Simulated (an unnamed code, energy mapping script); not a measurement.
## Spin model of NaMoO2 from collinear orders

How strongly do the moments of NaMoO2 couple under PBE+U with a computed U? The plan is to run several orders and fit a Heisenberg model.

Program: the unnamed code. Level of theory: PBE with U on Mo d by linear response, ortho-atomic projectors; plane waves, U on orthogonalised atomic orbitals unless named otherwise, collinear spin, no spin–orbit coupling. Results are calculated unless marked as measured.

### 1. The structure

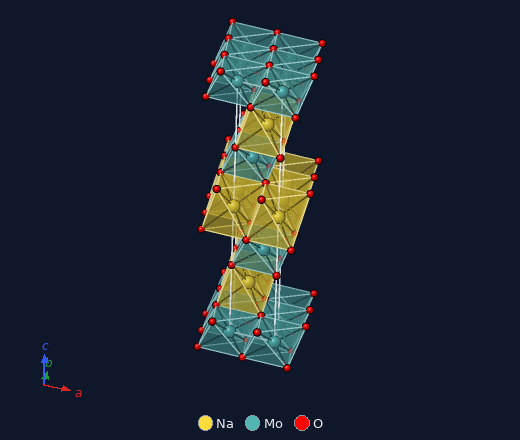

The cell as given, slightly off an axis (sodium yellow, molybdenum teal, oxygen red). 1×2×1 cells are drawn. This picture shows the conventional cell, with its axes. Some periodic images of atoms are drawn too.

The cell comes from a database of computed structures, and need not be the one that the compound takes in experiment.

With a computed U no number in the result is fitted to experiment, though U carries the errors of its own one-shot run.

### 2. The Hubbard U from the response of the shell

A small shift of the shell's potential moves charge, once with all else frozen (χ₀) and once with the crystal screening it (χ); U is the difference of their inverses, taken as matrices. The response is summed over a mesh of wavevectors, so that a shifted site feels less of its own images.

File input.yaml:

```yaml
crystal:
  lattice:
    - [1.616775398, -2.800337134, 0.0]
    - [1.616775398, 0.933445711, 5.21931681]
    - [-4.850326194, -2.800337134, 0.0]
  atoms:
    - { symbol: Na, position: [0.5, 0.5, 0.0] }
    - { symbol: Na, position: [0.0, 0.5, 0.5] }
    - { symbol: Mo, position: [0.5, 0.0, 0.5], spin: 2.0 }
    - { symbol: Mo, position: [0.0, 0.0, 0.0], spin: -2.0 }
    - { symbol: O, position: [0.5, 0.79531185, 0.76510395] }
    - { symbol: O, position: [0.0, 0.79531185, 0.26510395] }
    - { symbol: O, position: [0.5, 0.20468815, 0.23489605] }
    - { symbol: O, position: [0.0, 0.20468815, 0.73489605] }
magnetization:
  spin_polarized: true
kpoints:
  mp_grid: { grid: [8, 4, 4] }
hamiltonian:
  xc: pbe
  hubbard:
    sites: [{ species: Mo, l: d, u_eff: linear-response }]
    projectors: ortho-atomic
    lr: { qmesh: [2, 2, 2], qmesh_shift: [0.5, 0.5, 0.5] }
scf:
  occupations: { method: fermi_dirac, width: 0.05 }
output:
  eigenvalues: true
```

Run with:

```bash
dft run input.yaml --threads 4 --pin off --max-ram 8192MiB --backend cpu --events-out ev --progress --plain --runs-dir out
```

Numbers of over 12 decimals in the logs are rounded to 6 here.

Log:

```text
Engine: dft, aarch64-unknown-linux-gnu
Pseudopotentials: kind: paw
Pseudopotential: Na, paw, valence charge 9, recommended cutoff 420 eV (normal), Na.paw
Pseudopotential: Mo, paw, valence charge 14, recommended cutoff 420 eV (normal), Mo.paw
Pseudopotential: O, paw, valence charge 6, recommended cutoff 420 eV (normal), O.paw
Functional definition: PBE
  parameter kappa = 0.804
  parameter beta = 0.066725
  exchange = pbe_x(kappa = kappa, mu = beta*pi^2/3)
  correlation = pbe_c(beta = beta)
davidson cushion auto → off  (block headroom 10 ≥ Hubbard manifold empty extent 5; pin scf.eigensolver.cushion to override)
LR-U cycle 1: input U_eff = [0.000, 0.000] eV
Crystal: 8 atoms, lattice volume = 94.522 Å³
Basis set: ecut = 420 eV, 1851 PW (Γ)
Bands: 45, of which v1, the nominal top of the filled ones, is band 35 counted from 1 (34 counted from 0)
Symmetry: 4 space group operations
Space group: P2/m (ITA 10), of the structure as read, at distance tolerance 4.6e-5 Å
Magnetic group: BNS 10.49 (UNI 56), of the structure as read, at distance tolerance 4.6e-5 Å
k-points: 50 of 128
Non-local potential: Na, projectors of the file, l = 0: 3, l = 1: 2, l = 2: 1
Non-local potential: Mo, projectors of the file, l = 0: 3, l = 1: 2, l = 2: 2, l = 3: 1
Non-local potential: O, projectors of the file, l = 0: 2, l = 1: 2, l = 2: 1
PAW form: soft (Blöchl's): semilocal exchange-correlation on the pseudo side does not see the compensation charge
PAW one-centre angular grid: Na, 110 points (default); XC on 64 Gauss nodes
PAW one-centre angular grid: Mo, 590 points (default); XC on 64 Gauss nodes
PAW one-centre angular grid: O, 110 points (default); XC on 64 Gauss nodes
Initial density: superposition of atomic densities (chi_scale 0.1, normalization cell, long waves kept (reshape's long-wave potential 0.17 eV rms))
Starting moments: Σ|m| = 4 μB on 2 of 8 sites
Starting magnetic order: antiferromagnet; a translation exchanges its spin sublattices: spin-degenerate at every k-point
Initial wavefunctions: pseudopotential atomic-orbital guess
Functional: x = pbe(κ = 0.804, μ = 0.219515), c = pbe(β = 0.066725)
iter 1 solved again at ethr=3.69e-2 eV; its pass at ethr=1.00e-1 eV (dr2=2.58e1 eV) is discarded
SCF iter   1: F=—  HF=-15162.013531 eV  |F-HF|=—  |Δ(HF+E_count)|=         —  Δρ=7.06e-2 (↑7.06e-2 ↓7.06e-2)  dr2=2.56e1  dr2_m=1.32e0  M=0.000 μB ∫|m|=2.552 μB  β_m=0.30  ethr=3.69e-2  ⟨swp⟩=2.1  Hψ=10539  notcnv=0
preconditioner: auto → Kerker (q_TF=auto, 2.595 Å⁻¹)  [metal: Δε(μ)=0.052 eV  Ē_g=11.586 eV  σ=0.050 eV  W_gap=0.24  n_scr=30 (ndim 8)  ℏωp=23.5 eV  f_vac=0.000  D(μ)=2.80/eV (n_scr^D=22)]
spin=Collinear: Kerker preconditioning applied to the charge; magnetization (m = ρ↑ − ρ↓) channel mixes plain (no charge-response kernel on spin).
SCF iter   2: F=—  HF=-15158.854221 eV  |F-HF|=—  |Δ(HF+E_count)|=    3.16e0  Δρ=4.47e-2 (↑4.47e-2 ↓4.47e-2)  dr2=1.05e1  dr2_m=5.37e-1  M=0.000 μB ∫|m|=2.863 μB  β_m=0.30  ethr=3.66e-2  ⟨swp⟩=2.3  Hψ=4514  notcnv=0  defer=1
SCF iter   3: F=—  HF=-15156.793021 eV  |F-HF|=—  |Δ(HF+E_count)|=    2.06e0  Δρ=2.30e-2 (↑2.30e-2 ↓2.30e-2)  dr2=2.04e0  dr2_m=1.90e-1  M=0.000 μB ∫|m|=3.415 μB  β_m=0.30  ethr=1.50e-2  ⟨swp⟩=3.7  Hψ=5139  notcnv=0
SCF iter   4: F=—  HF=-15156.311371 eV  |F-HF|=—  |Δ(HF+E_count)|=   4.82e-1  Δρ=1.52e-2 (↑1.52e-2 ↓1.52e-2)  dr2=4.36e-1  dr2_m=1.30e-1  M=0.000 μB ∫|m|=3.809 μB  β_m=1.00  ethr=2.91e-3  ⟨swp⟩=4.1  Hψ=5271  notcnv=0  defer=8
SCF iter   5: F=—  HF=-15156.410895 eV  |F-HF|=—  |Δ(HF+E_count)|=   9.95e-2  Δρ=1.11e-2 (↑1.11e-2 ↓1.11e-2)  dr2=1.60e-1  dr2_m=7.35e-2  M=0.000 μB ∫|m|=4.488 μB  β_m=1.00  ethr=6.23e-4  ⟨swp⟩=4.4  Hψ=5350  notcnv=0  defer=15
SCF iter   6: F=—  HF=-15156.445466 eV  |F-HF|=—  |Δ(HF+E_count)|=   3.46e-2  Δρ=5.62e-3 (↑5.62e-3 ↓5.62e-3)  dr2=1.98e-2  dr2_m=1.75e-2  M=0.000 μB ∫|m|=4.839 μB  β_m=1.00  ethr=2.29e-4  ⟨swp⟩=4.8  Hψ=6182  notcnv=0  defer=19
SCF iter   7: F=—  HF=-15156.474860 eV  |F-HF|=—  |Δ(HF+E_count)|=   2.94e-2  Δρ=2.59e-3 (↑2.59e-3 ↓2.59e-3)  dr2=8.04e-3  dr2_m=2.83e-3  M=0.000 μB ∫|m|=4.974 μB  β_m=0.30  ethr=2.83e-5  ⟨swp⟩=3.3  Hψ=5277  notcnv=0  defer=11
Mixer restart at iter 7: flushing history
spin-set hold released at iteration 7 (site moments contracting): the magnetisation degrees of freedom join the quasi-Newton model from the next iteration; the mixer history was flushed
SCF iter   8: F=—  HF=-15156.488365 eV  |F-HF|=—  |Δ(HF+E_count)|=   1.35e-2  Δρ=2.12e-3 (↑2.12e-3 ↓2.12e-3)  dr2=5.59e-3  dr2_m=2.06e-3  M=0.000 μB ∫|m|=4.995 μB  β_m=0.65  ethr=1.15e-5  ⟨swp⟩=2.2  Hψ=4057  notcnv=0  defer=8
[...]
SCF 1 converged in 18 iterations: F = -15156.505236 eV  dr2 = 1.68e-12
[...]
LR-U reference ψ shed before the perturbed-orbit SCFs — 0.12 GiB of wavefunction and exchange-operator storage released
NSCF: frozen V_eff on 50 k-points
NSCF: frozen V_eff on 256 k-points
DFPT response loops at q = (0.25, 0.25, 0.25) (fractional): preconditioner auto → Kerker (q_TF=auto, 2.595 Å⁻¹) (partly filled bands, converged f_vac=0.038); β = 1.00, the filter's whole step (`scf.mixing.beta` (0.30) is not read by the response loops under this deck's `scf.mixing.preconditioner`; to damp them name `kerker` or `kerker_dos`, under which they read `scf.mixing.beta`, and type it under 1.00, their step now; both keys bind the ground state too); Broyden in place of MSR1
NSCF: frozen V_eff on 256 k-points
DFPT response loops at q = (0.25, 0.25, -0.25) (fractional): mixed as the last ones told, above
LR-U cycle 1: largest |computed − input| of the U and V asked for = 3.1998 eV
LR-U result after 1 cycle(s), on the 2×2×2 q mesh at shift [0.5, 0.5, 0.5]:
  orbit [2]: n₀ = 4.6093, χ₀ = -0.4773 eV⁻¹, χ = -0.1876 eV⁻¹, U = 3.200 eV, projected Ū = 3.200 eV over the magnetic orbit of site 2 (written back: yes)
  orbit [3]: n₀ = 4.6093, χ₀ = -0.4773 eV⁻¹, χ = -0.1876 eV⁻¹, U = 3.200 eV, projected Ū = 3.200 eV over the magnetic orbit of site 2 (written back: yes)
  q = [0.2500, 0.2500, 0.2500], weight 0.5000: sites [2] shifted on 128 pairs of k-points with 45 bands, 9 passes, the loops' stops and last bands leave some 1.0e-4 eV⁻¹ in χ
  q = [0.2500, 0.2500, -0.2500], weight 0.5000: sites [2] shifted on 128 pairs of k-points with 45 bands, 9 passes, the loops' stops and last bands leave some 9.4e-5 eV⁻¹ in χ
[...]
spin=Collinear: Kerker preconditioning applied to the charge; magnetization (m = ρ↑ − ρ↓) channel mixes plain (no charge-response kernel on spin).
[...]
spin-set hold released at iteration 8 (site moments contracting): the magnetisation degrees of freedom join the quasi-Newton model from the next iteration; the mixer history was flushed
[...]
SCF 2 converged in 15 iterations: F = -15152.395144 eV  dr2 = 3.25e-8
SCF converged after 15 iterations
Magnetization: 0.0000 μB (35.0000 up, 35.0000 down)
Absolute magnetization: 5.7514 μB (∫|ρ↑−ρ↓|, with the PAW one-centre terms)
Spin contamination: 2.9059 ħ² per cell (⟨S²⟩ above its minimum at these occupations)
Per-site moments (μB) at R_I (Å): [(-0.00151728, 0.998639), (0.00151728, 0.998639), (1.729374, 0.887270), (-1.729374, 0.887270), (-0.027473, 0.887270), (0.027473, 0.887270), (-0.027473, 0.887270), (0.027473, 0.887270)]
Free energy (F): -15152.395144 eV
Harris-Foulkes:  -15152.395144 eV  (|F-HF|=1.00e-8)
Internal energy: -15152.395144 eV  (E = F + TS)
E sigma→0 (E₀):  -15152.395144 eV
Fermi energy:    12.224813 eV
--- Per-component energies (eV) ---
  E_band       = -627.987613
  E_kinetic    = 1828.617666
  E_local      = -5573.185707  (includes V_loc(G=0)·N_el)
  E_nonlocal   = 713.100858
  E_hartree    = 1929.071513
  E_xc         = -741.349107
  E_vxc        = -936.268319  (∫ρ·V_xc dr)
  E_hubbard    = 3.788674  (on-site DFT+U / exact-exchange correction)
  E_vhub       = -6.741529  (the Hubbard potential's part of the band-sum identity)
  E_paw        = -7562.848297  (= ΣΔE_a)
  E_vpaw       = -511.661683  (= ΣTr[D̂ρ^β])
  E_aug_tail   = 0.009744  (compensation charges beyond the density's cutoff)
  E_ewald      = -5749.600490
  E_smearing   = -0.000000  (= −TS)
  E_closure    = 0.000000  (closes the sum)
  Σ components = -15152.395144   (vs F -15152.395144, Δ=0.00e0)
--- Band table (eV; the first three rows and the last of 100) ---
  k-point 0 ↑: bands = [... 31 lower, 8.4539, 9.4815, 9.6443, 10.4143, 13.4943, 13.8174, 14.5832, 14.8946, ... 6 higher]
  k-point 1 ↑: bands = [... 31 lower, 8.5124, 9.6150, 9.9579, 10.6813, 13.6169, 14.3266, 14.6433, 14.9181, ... 6 higher]
  k-point 2 ↑: bands = [... 31 lower, 8.5189, 9.6789, 10.1898, 10.8818, 13.5581, 14.7245, 14.8140, 14.8588, ... 6 higher]
  k-point 49 ↓: bands = [... 31 lower, 8.1010, 9.3935, 10.1540, 10.3930, 14.0341, 14.3248, 15.0924, 15.4243, ... 6 higher]
Occupation matrices written to <dir>
```

Elapsed: 2.5 min, on 4 threads of Arm Neoverse V2, shared host; peak memory 1.9 GiB.

The response of each shell:

```tsv
site	electrons	χ₀ (1/eV)	χ (1/eV)	U (eV)
Mo3	4.609	-0.4773	-0.1876	3.20
Mo4	4.609	-0.4773	-0.1876	3.20
```

For Mo3 the on-site elements alone give 1/χ₀ − 1/χ = 3.24 eV, the inverses of the full matrices 3.20 eV, and the program reports 3.20 eV. The state, moments and gap printed next belong to the closing SCF at this U.

The mean over each element's sites is typed into the runs below, where the first set of runs used U = 2 eV on Mo d, ortho-atomic projectors.

### 3. One set of occupation matrices for all orders

A corrected shell can settle in several orbital fillings. One parallel run, with an occupation width a fifth wider than the orders use, therefore is to supply the occupation matrices. All orders start from them.

File input.yaml:

```yaml
crystal:
  lattice:
    - [1.616775398, 0.933445711, 5.21931681]
    - [-1.616775398, 0.933445711, 5.21931681]
    - [0.0, -1.866891423, 5.21931681]
  atoms:
    - { symbol: Na, position: [0.5, 0.5, 0.5] }
    - { symbol: Mo, position: [0.0, 0.0, 0.0], spin: 2.0 }
    - { symbol: O, position: [0.26510395, 0.26510395, 0.26510395] }
    - { symbol: O, position: [0.73489605, 0.73489605, 0.73489605] }
magnetization:
  spin_polarized: true
kpoints:
  mp_grid: { grid: [9, 9, 9] }
hamiltonian:
  xc: pbe
  hubbard:
    sites: [{ species: Mo, l: d, u_eff: 3.2 }]
    projectors: ortho-atomic
scf:
  occupations: { method: fermi_dirac, width: 0.06 }
output:
  eigenvalues: true
```

Log:

```text
basis.fft_grid_basis auto: the FFT boxes are laid along the combinations [[1, 0, -1], [0, 1, -1], [0, 0, 1]] of the cell's own vectors, 3.234, 3.234 and 5.543 Å long. The dense box has 24×24×40 points. Along the cell's own vectors, as sized, it would have 40×40×40, 2.78 times as many. Of the 12 symmetry operations that the crystal satisfies within crystal.symmetry.tolerance (time reversal apart; of a slab, those that [...]
[...]
Crystal: 4 atoms, lattice volume = 47.261 Å³
Basis set: ecut = 420 eV, 923 PW (Γ), FFT grids on a1−a3, a2−a3, a3
Bands: 23, of which v1, the nominal top of the filled ones, is band 18 counted from 1 (17 counted from 0)
Symmetry: 12 space group operations
[...]
k-points: 85 of 729
[...]
Starting moments: Σ|m| = 2 μB on 1 of 4 sites
[...]
SCF iter   1: F=—  HF=-7577.231415 eV  |F-HF|=—  |Δ(HF+E_count)|=         —  Δρ=7.22e-2 (↑7.22e-2 ↓5.66e-2)  dr2=1.17e1  dr2_m=3.87e-1  M=2.242 μB ∫|m|=2.248 μB  β_m=0.30  ethr=3.10e-3  ⟨swp⟩=5.6  Hψ=15393  notcnv=0
[...]
SCF iter  11: F=—  HF=-7576.107726 eV  |F-HF|=—  |Δ(HF+E_count)|=   1.37e-3  Δρ=2.80e-4 (↑2.80e-4 ↓1.80e-4)  dr2=6.30e-5  dr2_m=6.68e-6  M=3.000 μB ∫|m|=3.017 μB  β_m=0.30  ethr=1.39e-6  ⟨swp⟩=2.3  Hψ=5551  notcnv=0  defer=110
[...]
spin-set hold released at iteration 11 (settled: charge residual and site-moment steps within their bounds): the magnetisation degrees of freedom join the quasi-Newton model from the next iteration; the mixer history was flushed
SCF iter  12: F=—  HF=-7576.108533 eV  |F-HF|=—  |Δ(HF+E_count)|=   8.07e-4  Δρ=2.64e-4 (↑2.64e-4 ↓1.46e-4)  dr2=5.29e-5  dr2_m=8.77e-6  M=3.000 μB ∫|m|=3.017 μB  β_m=0.65  ethr=1.80e-7  ⟨swp⟩=1.0  Hψ=3913  notcnv=0  defer=110
[...]
SCF iter  18: F=-7576.109427 eV  HF=-7576.109427 eV  |F-HF|=3.15e-9  |Δ(HF+E_count)|=   1.52e-8  Δρ=1.85e-6 (↑1.40e-6 ↓1.85e-6)  dr2=4.96e-9  dr2_m=3.03e-10  M=3.000 μB ∫|m|=3.016 μB  ethr=1.38e-10  ⟨swp⟩=1.0  Hψ=11181  notcnv=0
SCF 1 converged in 18 iterations: F = -7576.109427 eV  dr2 = 4.96e-9
[...]
SCF converged after 18 iterations
an eigenvalue changed by more than its tolerance at an iteration that met the thresholds in force, so the SCF went on 1 time: the last check found none over its tolerance
Magnetization: 3.0000 μB (19.0000 up, 16.0000 down)
Absolute magnetization: 3.0161 μB (∫|ρ↑−ρ↓|, with the PAW one-centre terms)
[...]
Per-site moments (μB) at R_I (Å): [(0.00159881, 0.998639), (1.781568, 0.887270), (0.077394, 0.887270), (0.077394, 0.887270)]
Free energy (F): -7576.109427 eV
[...]
Internal energy: -7576.109427 eV  (E = F + TS)
E sigma→0 (E₀):  -7576.109427 eV
Fermi energy:    12.164613 eV
[...]
--- Band table (eV; the first three rows and the last of 170) ---
  k-point 0 ↑: bands = [... 14 lower, 8.4101, 8.4101, 9.0336, 9.0336, 11.0186, 13.4111, 15.5889, 15.5889, ... 1 higher]
  k-point 1 ↑: bands = [... 14 lower, 7.8707, 8.3990, 9.4672, 9.5657, 11.0444, 13.8894, 15.2082, 15.5642, ... 1 higher]
  k-point 2 ↑: bands = [... 14 lower, 7.3045, 8.3812, 9.7602, 10.1178, 10.9924, 14.2137, 15.5499, 15.7386, ... 1 higher]
  k-point 84 ↓: bands = [... 14 lower, 8.0793, 8.3098, 13.9394, 14.2492, 14.6546, 15.4414, 16.7092, 17.1700, ... 1 higher]
Occupation matrices written to <dir>
```

The job ended after 4.4 s (4 threads; peak memory 0.45 GiB; 16 s of CPU time).

Read from the output:

```yaml
final_state: ferromagnetic
electrons_in_the_corrected_shells: 4.470 e
largest_moment: 1.782 μB
```

### 4. Run 1 (parallel; cell A, 8 atoms)

Each cell gets its own parallel run on the same mesh, so that most of the mesh error cancels in the differences.

File input.yaml:

```yaml
crystal:
  lattice:
    - [1.616775398, -2.800337134, 0.0]
    - [1.616775398, 0.933445711, 5.21931681]
    - [-4.850326194, -2.800337134, 0.0]
  atoms:
    - { symbol: Na, position: [0.5, 0.5, 0.0] }
    - { symbol: Na, position: [0.0, 0.5, 0.5] }
    - { symbol: Mo, position: [0.5, 0.0, 0.5], spin: 2.0 }
    - { symbol: Mo, position: [0.0, 0.0, 0.0], spin: 2.0 }
    - { symbol: O, position: [0.5, 0.79531185, 0.76510395] }
    - { symbol: O, position: [0.0, 0.79531185, 0.26510395] }
    - { symbol: O, position: [0.5, 0.20468815, 0.23489605] }
    - { symbol: O, position: [0.0, 0.20468815, 0.73489605] }
magnetization:
  spin_polarized: true
kpoints:
  mp_grid: { grid: [8, 5, 5] }
hamiltonian:
  xc: pbe
  hubbard:
    sites:
      - { species: Mo, l: d, u_eff: 3.2 }
      - { site: 2, l: d, u_eff: 3.2, starting_ns: [{ spin: up, occupation_matrix: mo2_major }, { spin: down, occupation_matrix: mo2_minor }] }
      - { site: 3, l: d, u_eff: 3.2, starting_ns: [{ spin: up, occupation_matrix: mo2_major }, { spin: down, occupation_matrix: mo2_minor }] }
    projectors: ortho-atomic
    occupation_matrices:
      mo2_major:
        matrix:
          - [0.988, 0.0, 0.0, 0.0, 0.0]
          - [0.0, 0.604, 0.0, 0.0, 0.332]
          - [0.0, 0.0, 0.604, 0.332, 0.0]
          - [0.0, 0.0, 0.332, 0.711, 0.0]
          - [0.0, 0.332, 0.0, 0.0, 0.711]
      mo2_minor:
        matrix:
          - [0.106, 0.0, 0.0, 0.0, 0.0]
          - [0.0, 0.193, 0.0, 0.0, -0.073]
          - [0.0, 0.0, 0.193, -0.073, 0.0]
          - [0.0, 0.0, -0.073, 0.18, 0.0]
          - [0.0, -0.073, 0.0, 0.0, 0.18]
scf:
  occupations: { method: fermi_dirac, width: 0.05 }
output:
  eigenvalues: true
```

Log:

```text
[...]
Crystal: 8 atoms, lattice volume = 94.522 Å³
Basis set: ecut = 420 eV, 1851 PW (Γ)
Bands: 45, of which v1, the nominal top of the filled ones, is band 35 counted from 1 (34 counted from 0)
Symmetry: 8 space group operations
[...]
k-points: 65 of 200
[...]
Starting moments: Σ|m| = 4 μB on 2 of 8 sites
[...]
SCF iter   1: F=—  HF=-15156.476236 eV  |F-HF|=—  |Δ(HF+E_count)|=         —  Δρ=6.83e-2 (↑6.83e-2 ↓6.13e-2)  dr2=1.81e1  dr2_m=9.90e-1  M=5.886 μB ∫|m|=5.889 μB  β_m=1.00  ethr=3.10e-3  ⟨swp⟩=6.0  Hψ=21468  notcnv=0  defer=16
[...]
SCF iter   2: F=—  HF=-15155.163984 eV  |F-HF|=—  |Δ(HF+E_count)|=    1.31e0  Δρ=3.76e-2 (↑3.57e-2 ↓3.76e-2)  dr2=8.99e0  dr2_m=1.99e-2  M=6.000 μB ∫|m|=6.019 μB  β_m=1.00  ethr=3.10e-3  ⟨swp⟩=2.2  Hψ=11636  notcnv=0  defer=458
[...]
spin=Collinear: Resta preconditioning applied to the charge; magnetization (m = ρ↑ − ρ↓) channel mixes plain (no charge-response kernel on spin).
SCF iter   3: F=—  HF=-15152.810630 eV  |F-HF|=—  |Δ(HF+E_count)|=    2.35e0  Δρ=1.71e-2 (↑1.71e-2 ↓1.57e-2)  dr2=1.68e0  dr2_m=1.52e-2  M=6.000 μB ∫|m|=6.028 μB  β_m=1.00  ethr=3.10e-3  ⟨swp⟩=3.0  Hψ=13524  notcnv=0  defer=453
[...]
SCF iter  12: F=-15152.218928 eV  HF=-15152.218928 eV  |F-HF|=1.70e-9  |Δ(HF+E_count)|=   1.29e-7  Δρ=1.06e-6 (↑1.01e-6 ↓1.06e-6)  dr2=1.78e-9  dr2_m=1.98e-10  M=6.000 μB ∫|m|=6.031 μB  ethr=1.31e-10  ⟨swp⟩=1.5  Hψ=16600  notcnv=0
SCF 1 converged in 12 iterations: F = -15152.218928 eV  dr2 = 1.78e-9
[...]
SCF converged after 12 iterations
Magnetization: 6.0000 μB (38.0000 up, 32.0000 down)
Absolute magnetization: 6.0321 μB (∫|ρ↑−ρ↓|, with the PAW one-centre terms)
[...]
Per-site moments (μB) at R_I (Å): [(0.0015987, 0.998639), (0.0015987, 0.998639), (1.781574, 0.887270), (1.781574, 0.887270), (0.077390, 0.887270), (0.077390, 0.887270), (0.077390, 0.887270), (0.077390, 0.887270)]
Free energy (F): -15152.218928 eV
[...]
Internal energy: -15152.218928 eV  (E = F + TS)
E sigma→0 (E₀):  -15152.218928 eV
Fermi energy:    12.159138 eV
[...]
--- Specified on-site occupations, and those of the state reported ---
  electrons in the specified blocks: 8.9400 specified, 8.9409 found
  site 3 (l=d) ↑: largest change of an orbital's occupation 0.0004; electrons 3.6180 specified, 3.6184 found; spectral distance 0.0007
[...]
site 2 (l=d) ↓: largest change of an orbital's occupation 0.0003; electrons 0.8520 specified, 0.8520 found; spectral distance 0.0004
[...]
--- Band table (eV; the first three rows and the last of 130) ---
  k-point 0 ↑: bands = [... 31 lower, 8.4101, 9.0335, 9.0336, 9.1626, 10.2912, 10.6070, 11.0185, 13.4111, ... 6 higher]
  k-point 1 ↑: bands = [... 31 lower, 8.4073, 9.4056, 9.4173, 9.4854, 10.3238, 10.6376, 11.0351, 13.8844, ... 6 higher]
  k-point 2 ↑: bands = [... 31 lower, 8.4275, 9.6390, 9.6629, 10.0040, 10.2846, 10.7701, 10.9592, 14.7738, ... 6 higher]
  k-point 64 ↓: bands = [... 31 lower, 8.1911, 13.5927, 13.5927, 14.8209, 14.8209, 15.2631, 15.2631, 16.2749, ... 6 higher]
Occupation matrices written to <dir>
```

It took 11 s on 4 threads; peak memory 0.73 GiB; 40 s of CPU time.

Spin moment in the sphere by atom:

```tsv
atom	spin moment in the sphere (μB)
Na1	0.00
Na2	0.00
Mo3	1.78
Mo4	1.78
O5	0.08
O6	0.08
O7	0.08
O8	0.08
```

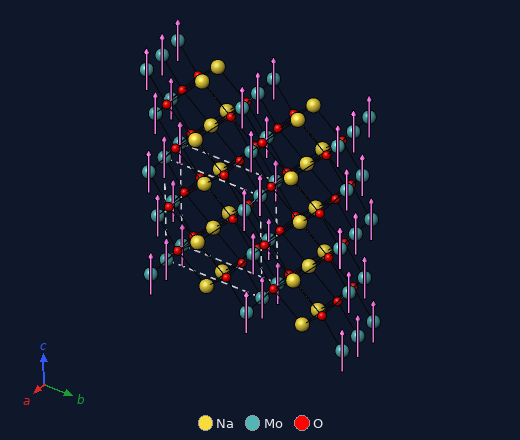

Spin moment in the sphere as arrows, the longest 1.78 μB. Up and down stand for the sign. Arrows give size and sign along the axis of quantisation, drawn up and down the page. 2×2×2 cells are drawn. Some periodic images of atoms are drawn too.

The run ends ferromagnetic.

(Continued in part 2 of 3.)

[Logs and program files are shortened in this print: banners, set-up blocks, solver, clock and traceback lines can be left out without a mark of their own.]

[Logs are printed without paths, hosts, clocks, repeated set-up lines and the standing remarks that a program may print on its own settings, such as how far it seeks lower states.]

[Hosts, paths, dates, database ids (printed as entryN), source tags and the programs' standing remarks are cut or masked in the printed files.]

[Where a cell is said to come from a database of computed structures, the database is the Materials Project.]
